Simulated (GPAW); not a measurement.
# Momentum dependence of losses in BP

BP, cubic, space group F4̄3m (No. 216), a = 4.538 Å. GPAW computed the loss function with LDA in the random-phase approximation, with local fields, on 13 × 13 × 13 k-points and with Lorentzian lines of 0.30 eV full width. Each curve belongs to one momentum that the fast electron hands over, and is widened by a Gaussian of 0.8 eV, much as a spectrometer would do.

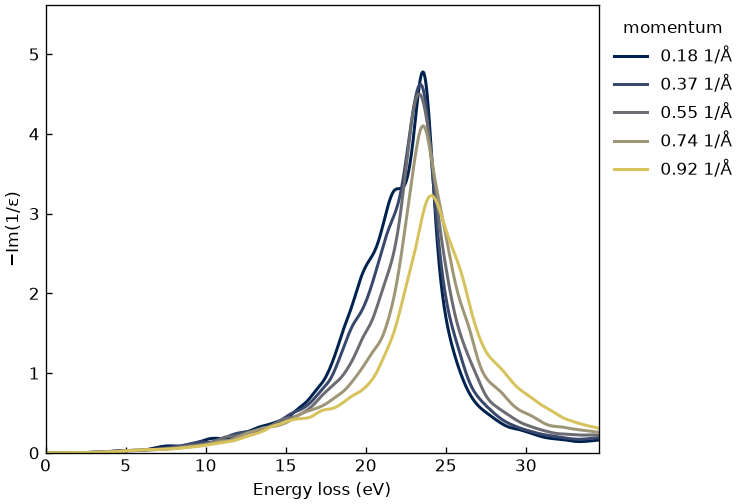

| momentum (1/Å) | highest point (eV) | its height |
| --- | --- | --- |
| 0.18 | 23.6 | 4.78 |
| 0.37 | 23.4 | 4.62 |
| 0.55 | 23.4 | 4.50 |
| 0.74 | 23.6 | 4.10 |
| 0.92 | 24.1 | 3.23 |

The highest point moves up with momentum, from 23.6 to 24.1 eV. Its height falls with each step. The momentum points along a body diagonal of the cube.

Small ripples in the curves can come from the mesh.

Measured cost of this study's runs, whether or not they are used above (GPAW, LDA, BP, 2 atoms, cutoff 500 eV), all on 1 thread of Arm Neoverse V2, shared host:

| run | k-mesh | local-field cutoff | wall time |
| --- | --- | --- | --- |
| SCF | 8×8×8 | – | 3.5 s |
| states at fixed density | 13×13×13 | – | 25 s |
| loss spectrum | 13×13×13 | 50 eV | 30 s |

Each time is that of one step. Some steps read the files of earlier runs, which need not all be listed here.
